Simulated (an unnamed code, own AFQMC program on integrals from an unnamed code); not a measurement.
# AlBH2 (triplet): AFQMC on the coupled-cluster ladder at distance B1–Al2 = 1.869 Å, cc-pVDZ, part 2 of 2

unnamed code, Gaussian basis, and an in-house AFQMC program on its integrals; all values are calculated; cc-pVDZ, frozen cores.

## Step 8: CCSD(T) on UHF

File in.yaml:

```yaml
crystal:
  periodic: [false, false, false]
  atoms:
    - {symbol: B, position_ang: [0.000000, 0.000000, 1.240597]}
    - {symbol: Al, position_ang: [0.000000, 0.000000, -0.628403]}
    - {symbol: H, position_ang: [0.000000, 1.077612, 1.757635]}
    - {symbol: H, position_ang: [0.000000, -1.077612, 1.757635]}
basis:
  gaussian: {orbitals: cc-pVDZ}
magnetization: {spin_polarized: true, initial_magnetization: 2}
correlation: {method: ccsd_t, electrons: outside_noble_gas, hamiltonian_folder: ham}
```

Launch:

```bash
$ dft run in.yaml --threads 1 --pin off --events-out ev --progress --plain --max-ram 1382MiB
```

Log:

```text
Functional definition: HF
  name "HF"
  cite "Fock, Z. Phys. 61, 126 (1930) doi:10.1007/BF01340294"
  parent pbe
  exchange = exact_x
  correlation = 0
399 factors; integrals over basis functions are off by at most 9.7e-4 eV
mean field evaluation 1: about -7282.0195 eV, gradient 1.1e1 eV
mean field evaluation 2: about -7282.0668 eV, gradient 1.1e1 eV
mean field evaluation 4: about -7283.4179 eV, gradient 1.5e0 eV
mean field evaluation 8: about -7283.4812 eV, gradient 2.2e-1 eV
mean field evaluation 16: about -7283.4902 eV, gradient 2.0e-6 eV
mean field evaluation 32: about -7283.4507 eV, gradient 5.2e-1 eV
mean field evaluation 64: about -7281.0527 eV, gradient 1.0e-2 eV
mean field evaluation 96: about -7282.0921 eV, gradient 3.0e-4 eV
mean field evaluation 128: about -7281.0433 eV, gradient 3.8e-1 eV
mean field -7283.49016485 eV, -267.6633266314 hartree, gradient 4.0e-6 eV, S^2 2.020235; 4 other end points of the search recorded, 0 dependent functions left out
determinant -7283.49016485 eV, -267.6633266314 hartree, with singles and doubles -7287.69503854 eV, -267.8178528891 hartree
determinant -7282.09205479 eV, -267.6119470342 hartree, with singles and doubles -7285.87011250 eV, -267.7507880941 hartree
determinant -7281.05268846 eV, -267.5737510262 hartree, with singles and doubles -7285.16234880 eV, -267.7247782580 hartree
6 core orbitals not correlated: weight in the atoms' cores, before any rotation towards them, 1.000 or more for the frozen orbitals, at most 0.000 for the correlated occupied ones
reference -7283.49016485 eV, -267.6633266314 hartree; 5, 3 occupied and 31, 33 virtual orbitals, 399 factors
second order -3.39815519 eV of doubles, -0.00000000 eV of singles
cycle   1  -4.20522641 eV  change   -3.5e-4 eV  update   1.2e-3
cycle   2  -4.20550784 eV  change   -2.8e-4 eV  update   8.4e-4
cycle   3  -4.20554430 eV  change   -3.6e-5 eV  update   3.7e-4
cycle   4  -4.20550369 eV  change    4.1e-5 eV  update   1.4e-4
cycle   5  -4.20566165 eV  change   -1.6e-4 eV  update   3.6e-5
cycle   6  -4.20570264 eV  change   -4.1e-5 eV  update   9.4e-6
cycle   7  -4.20570221 eV  change    4.3e-7 eV  update   2.7e-6
perturbative correction -0.14345331 eV, -0.0052718119 hartree
Total energy: -7287.83932038 eV, -267.8231551489 hartree
```

Run time: 1.5 s. Hardware: 1 thread of Arm Neoverse V2, shared host.

From the report: ⟨S²⟩ of the determinant 2.020 (pure triplet: 2.00); correlation -4.3492 eV; T1 0.019; largest double amplitude 0.09.

This run also writes the integrals to the folder ham.

## Step 9: CCSDT(Q) on UHF

in.yaml, as its differences from that of step 8:

```diff
@@ -10,2 +10,2 @@
 magnetization: {spin_polarized: true, initial_magnetization: 2}
-correlation: {method: ccsd_t, electrons: outside_noble_gas, hamiltonian_folder: ham}
+correlation: {method: ccsdt_q, electrons: outside_noble_gas}
```

Same command.

Log:

```text
Functional definition: HF
  name "HF"
  cite "Fock, Z. Phys. 61, 126 (1930) doi:10.1007/BF01340294"
  parent pbe
  exchange = exact_x
  correlation = 0
779 factors; integrals over basis functions are off by at most 2.1e-7 eV
mean field evaluation 1: about -7282.0256 eV, gradient 1.1e1 eV
mean field evaluation 2: about -7282.0667 eV, gradient 1.1e1 eV
mean field evaluation 4: about -7283.4179 eV, gradient 1.5e0 eV
mean field evaluation 8: about -7283.4812 eV, gradient 2.2e-1 eV
mean field evaluation 16: about -7283.4902 eV, gradient 1.3e-6 eV
mean field evaluation 32: about -7283.4517 eV, gradient 5.1e-1 eV
mean field evaluation 64: about -7281.0527 eV, gradient 2.7e-2 eV
mean field evaluation 96: about -7282.0921 eV, gradient 2.8e-4 eV
mean field evaluation 128: about -7280.6034 eV, gradient 8.5e-1 eV
mean field -7283.49019275 eV, -267.6633276565 hartree, gradient 2.0e-6 eV, S^2 2.020235; 4 other end points of the search recorded, 0 dependent functions left out
determinant -7283.49019275 eV, -267.6633276565 hartree, with singles and doubles -7287.69506127 eV, -267.8178537244 hartree
determinant -7282.09208135 eV, -267.6119480103 hartree, with singles and doubles -7285.87012982 eV, -267.7507887306 hartree
determinant -7281.05272121 eV, -267.5737522295 hartree, with singles and doubles -7285.16237298 eV, -267.7247791466 hartree
6 core orbitals not correlated: weight in the atoms' cores, before any rotation towards them, 1.000 or more for the frozen orbitals, at most 0.000 for the correlated occupied ones
reference -7283.49019275 eV, -267.6633276565 hartree; 5, 3 occupied and 31, 33 virtual orbitals, 779 factors
second order -3.39817297 eV of doubles, -0.00000000 eV of singles
cycle   1  -3.96329131 eV  change   -5.7e-1 eV  update   7.5e-2
cycle   2  -4.31664668 eV  change   -3.5e-1 eV  update   3.7e-2
cycle   3  -4.37543450 eV  change   -5.9e-2 eV  update   1.6e-2
cycle   4  -4.37741161 eV  change   -2.0e-3 eV  update   8.4e-3
cycle   5  -4.38124143 eV  change   -3.8e-3 eV  update   4.4e-3
cycle   6  -4.38192528 eV  change   -6.8e-4 eV  update   2.3e-3
cycle   7  -4.38193804 eV  change   -1.3e-5 eV  update   1.0e-3
cycle   8  -4.38261072 eV  change   -6.7e-4 eV  update   4.9e-4
cycle   9  -4.38260192 eV  change    8.8e-6 eV  update   1.7e-4
cycle  10  -4.38239509 eV  change    2.1e-4 eV  update   7.1e-5
cycle  11  -4.38241932 eV  change   -2.4e-5 eV  update   3.0e-5
cycle  12  -4.38243679 eV  change   -1.7e-5 eV  update   1.3e-5
cycle  13  -4.38245597 eV  change   -1.9e-5 eV  update   5.7e-6
cycle  14  -4.38245836 eV  change   -2.4e-6 eV  update   2.2e-6
cycle  15  -4.38245787 eV  change    4.9e-7 eV  update   1.0e-6
cycle  16  -4.38245709 eV  change    7.8e-7 eV  update   4.9e-7
perturbative correction -0.00865678 eV, -0.0003181308 hartree
Total energy: -7287.88130662 eV, -267.8246981149 hartree
```

Wall time 9.5 s (1 thread of Arm Neoverse V2, shared host).

From the report: ⟨S²⟩ of the determinant 2.020 (pure triplet: 2.00); correlation -4.3911 eV; T1 0.021; largest double amplitude 0.11.

## Step 10: Phaseless AFQMC, single-determinant trial on UHF

It reads the integrals that the CCSD(T) run on this determinant wrote.

Launch:

```bash
$ afqmc ham --method phaseless --trial hf --walkers 120 --populations 1 --least-time 40 --time-step 0.005 --steps-per-block 20 --equilibration-blocks 112 --max-blocks 600 --target-error 0.00102 --factor-cut 1e-05 --start spin_pure --seed 6495 --taylor-order 6
```

Log:

```text
orbitals 36  electrons 5 3  factors 278 of 399
reference energy -267.66332663 Eh
CCSD correlation -0.15455664 Eh in 12 cycles, weight of the determinant in the CISD state 0.8902
energy of the start -267.663572 Eh
 block  time / (1/Eh)  mean weight  energy / Eh
     1     0.100  0.9995  -267.687229
     2     0.200  0.9999  -267.710248
     3     0.300  1.0013  -267.727940
     4     0.400  1.0011  -267.740336
     5     0.500  0.9997  -267.745539
     6     0.600  0.9995  -267.753165
     7     0.700  1.0000  -267.761773
     8     0.800  1.0009  -267.766789
     9     0.900  1.0017  -267.774600
    10     1.000  0.9991  -267.779713
    18     1.800  1.0005  -267.799460
    35     3.500  0.9999  -267.822360
    52     5.200  1.0001  -267.813932
    69     6.900  1.0007  -267.826247
    86     8.600  1.0003  -267.814000
   103    10.300  1.0009  -267.849069
   120    12.000  0.9998  -267.843536
   137    13.700  0.9994  -267.821320
   154    15.400  0.9996  -267.819350
   171    17.100  1.0004  -267.830699
   188    18.800  0.9979  -267.804185
   205    20.500  0.9984  -267.803468
   222    22.200  1.0004  -267.807445
   239    23.900  0.9993  -267.817161
   256    25.600  1.0007  -267.828843
   273    27.300  1.0002  -267.836080
   290    29.000  0.9996  -267.827737
   307    30.700  1.0019  -267.837697
   324    32.400  1.0014  -267.830293
   341    34.100  0.9983  -267.831783
   358    35.800  1.0004  -267.818591
   375    37.500  1.0006  -267.818668
   392    39.200  1.0008  -267.852103
   409    40.900  1.0013  -267.812449
   426    42.600  1.0008  -267.826269
   443    44.300  0.9996  -267.821346
   460    46.000  0.9993  -267.828273
   477    47.700  0.9992  -267.823473
   494    49.400  0.9985  -267.851166
   511    51.100  0.9985  -267.830608
   528    52.800  0.9997  -267.821588
   545    54.500  1.0027  -267.823993
   562    56.200  0.9990  -267.808539
   579    57.900  1.0015  -267.827881
   596    59.600  1.0006  -267.824455
   613    61.300  1.0004  -267.823048
   630    63.000  0.9989  -267.838197
   647    64.700  0.9986  -267.826446
   664    66.400  0.9997  -267.839566
   681    68.100  0.9994  -267.826044
   698    69.800  1.0003  -267.827670
blocks merged  error / Eh  count
     1  0.000483  600
     2  0.000659  300
     4  0.000889  150
     8  0.001163  75
    16  0.001459  37
    32  0.001719  18
    64  0.002067  9
energy -267.824279 +/- 0.001719 Eh
```

Energy -7287.8699 ± 0.0468 eV. Caveats: constraint bias not in the error; error above the target. The error still grows with block length (0.0397 to 0.0563 eV), so the bar may be too small.

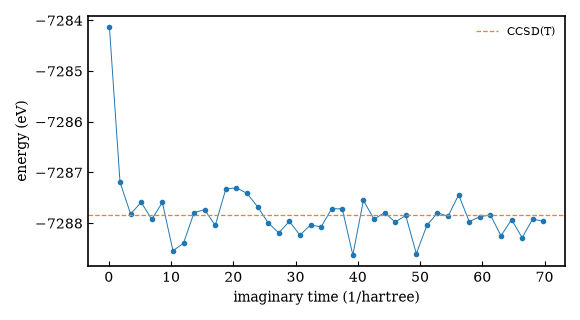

Block energies along the walk.

## Step 11: Free-projection AFQMC, CISD trial on UHF

It reads the integrals that the CCSD(T) run on this determinant wrote.

Launch:

```bash
$ afqmc ham --method free --trial cisd --walkers 60 --time-step 0.03 --max-blocks 80 --target-error 0.00034 --factor-cut 1e-05 --seed 145 --times 0,0.3,0.6,1.2,1.8,2.4,3.6,4.8,6 --taylor-order 8
```

Log:

```text
orbitals 36  electrons 5 3  factors 278 of 399
reference energy -267.66332663 Eh
CCSD correlation -0.15455664 Eh in 12 cycles, weight of the determinant in the CISD state 0.8902
repeat  energy at the last time / Eh  error
    10  -267.823419  0.001388
    20  -267.823294  0.000804
    30  -267.823642  0.000728
    40  -267.823558  0.000550
    50  -267.823832  0.000482
    60  -267.823874  0.000526
    70  -267.824060  0.000493
    80  -267.824170  0.000444
time / (1/Eh)  energy / Eh  error  mean overlap
  0.00  -267.817949  0.000095  1.1241
  0.30  -267.820815  0.000110  1.1272
  0.60  -267.822314  0.000138  1.1303
  1.20  -267.823843  0.000177  1.1297
  1.80  -267.824366  0.000178  1.1236
  2.40  -267.824504  0.000253  1.1157
  3.60  -267.825028  0.000285  1.0975
  4.80  -267.824492  0.000315  1.1318
  6.00  -267.824170  0.000444  1.1093
energy -267.824170 +/- 0.000444 Eh
```

Energy -7287.8669 ± 0.0121 eV. Caveats: remainder of the start not in the error.

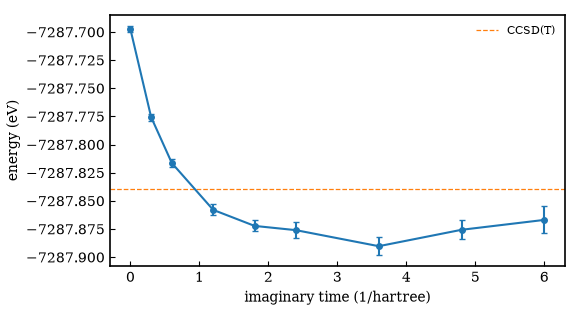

Energy against projection time, with error bars.

## Step 12: AFQMC on the ladder

On the UHF determinant, counted from CCSDT(Q) (a yardstick, not exact):

| level | energy (eV) | from CCSDT(Q) (kJ/mol) | statistical error (kJ/mol) |
| --- | --- | --- | --- |
| HF | -7283.4902 | +423.7 |  |
| MP2 | -7286.8883 | +95.8 |  |
| CCSD | -7287.6959 | +17.9 |  |
| CCSD(T) | -7287.8393 | +4.1 |  |
| CCSDT(Q) | -7287.8813 | 0.0 |  |
| Phaseless AFQMC, single-determinant trial, step 0.005, 120 walkers | -7287.8699 | +1.1 | 4.5 |
| Free-projection AFQMC, CISD trial, step 0.03, 60 walkers | -7287.8669 | +1.4 | 1.2 |

The functionals' totals stand on their own zeros and serve differences with other points: PBE -7297.518 eV; r2SCAN -7301.264 eV; PBE0 -7298.388 eV; B3LYP -7303.207 eV; wB97M-V -7301.339 eV; B2PLYP -7298.217 eV.

## Step 13: Summary of results

What follows sums up all 2 parts.

| quantity | value |
| --- | --- |
| CCSD(T) on UHF from CCSDT(Q) | +4.1 kJ/mol |
| Phaseless AFQMC, single-determinant trial on UHF from CCSDT(Q) | +1.1 ± 4.5 kJ/mol |
| Free-projection AFQMC, CISD trial on UHF from CCSDT(Q) | +1.4 ± 1.2 kJ/mol |

**Reading.** Free projection has no constraint; at the last time it gives +1.4 ± 1.2 kJ/mol, and from a start that isn't spin pure other spins can mix in. Error bars are statistical and leave out the constraint, the time step and what remains of the start.
